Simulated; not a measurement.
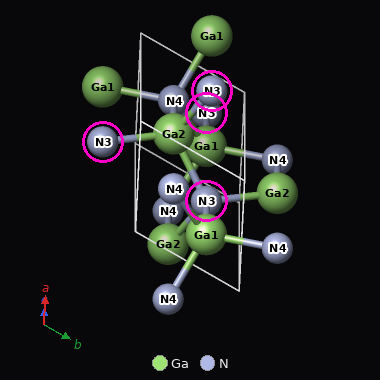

The system is GaN (P6_3mc, No. 186; 4 atoms in the cell); the picture shows the reference structure. Atom N3 is moved over a plane while all other atoms and the cell stay fixed (its periodic images move with it) (x along [1 0 0], y along [1 2 0], z along [0 0 1] of the conventional cell). First axis: shift of N3 along y. Second axis: shift of N3 along z. The grid has 5 × 5 points. All energies are given in eV per cell relative to the lowest grid point. Method: DFT PBEsol, scalar-relativistic, plane waves, PAW. Settings: cutoff 420 eV, k-mesh 12×12×6 in the order of the run's cell vectors, gaussian smearing 0.05 eV, no spin polarisation.

Its coordinates:

```xyz
4
Lattice="3.1826 0.0000 0.0000 -1.5913 2.7562 0.0000 0.0000 0.0000 5.1854" Properties=species:S:1:pos:R:3 pbc="T T T"
Ga    0.0000    1.8375    5.1812
Ga    1.5913    0.9187    2.5885
N     0.0000    1.8375    1.9487
N     1.5913    0.9187    4.5414
```

Range: shift of N3 along y from −0.2 to 0.2 Å; shift of N3 along z from −0.2 to 0.2 Å.

Predict the map.

Answer. The lowest grid point is at shift of N3 along y = 0.0 Å, shift of N3 along z = 0.0 Å. It is the only kind of minimum in the scanned range. The highest grid point, shift of N3 along y = 0.2 Å, shift of N3 along z = 0.2 Å, lies 0.772 eV above the lowest. Near the minimum the curvatures are about 13 and 17 eV/Å² along the soft and the stiff direction.

```csv
"shift of N3 along z ↓, shift of N3 along y →",−0.2,−0.1,0.0,0.1,0.2
0.2,0.582,0.364,0.279,0.387,0.772
0.1,0.338,0.151,0.078,0.171,0.498
0.0,0.212,0.059,0.000,0.075,0.342
−0.1,0.259,0.145,0.100,0.157,0.361
−0.2,0.555,0.485,0.457,0.495,0.633
```

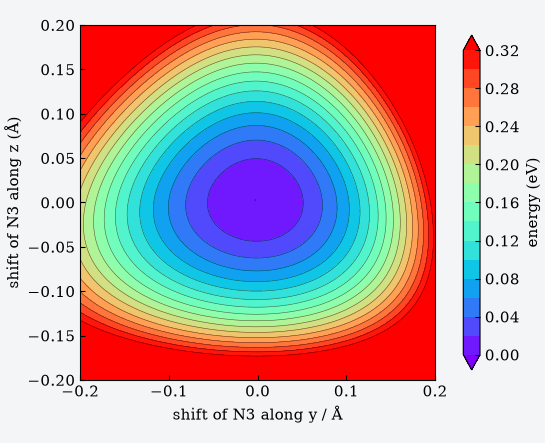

The picture shows filled contours, one colour for all values above the top of the scale. Between grid points the surface is interpolated.
